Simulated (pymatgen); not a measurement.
# Neutron powder lines of ZrRe₂

ZrRe₂ is hexagonal, space group P6₃/mmc (No. 194). This is a computed pattern, not a measured one: kinematic neutron intensities for neutrons of 1.225 Å from 10° to 65°, with B factors of 0.5 to 0.8 Å², nuclear scattering alone. Lines under 0.5 % of the strongest are left out.

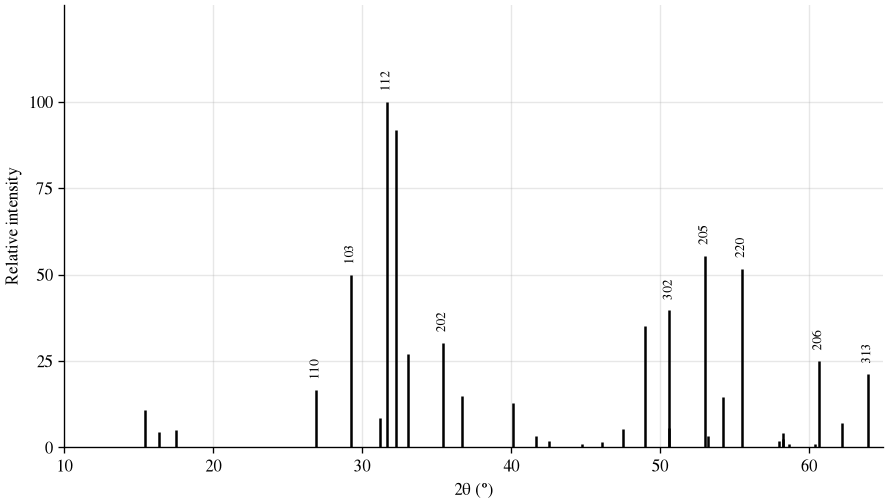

## Read from the plot

1. (220) stands at 55.51° and (004) at 33.13°. What are a and c of this hexagonal cell?
2. What d belongs to the highest line, at 2θ = 31.69°?
3. Where would the line at 29.26° stand with neutrons of 1.54 Å?

## Answers

1. (220) gives a = d√(4(h² + hk + k²)/3) = 1.315 × 4.000 = 5.26 Å; (004) gives c = 4d = 4 × 2.148 = 8.59 Å.
2. d = λ / (2 sin θ) = 1.2250 / (2 × sin 15.845°) = 2.243 Å; the planes are (112).
3. The spacing stays at 2.425 Å, so sin θ = 1.54 / (2 × 2.425) = 0.3175 and 2θ = 37.0°.

Cost of the run (pymatgen, neutron powder pattern, ZrRe2): 1.5 s of wall time on 1 thread of Arm Neoverse V1, shared host.
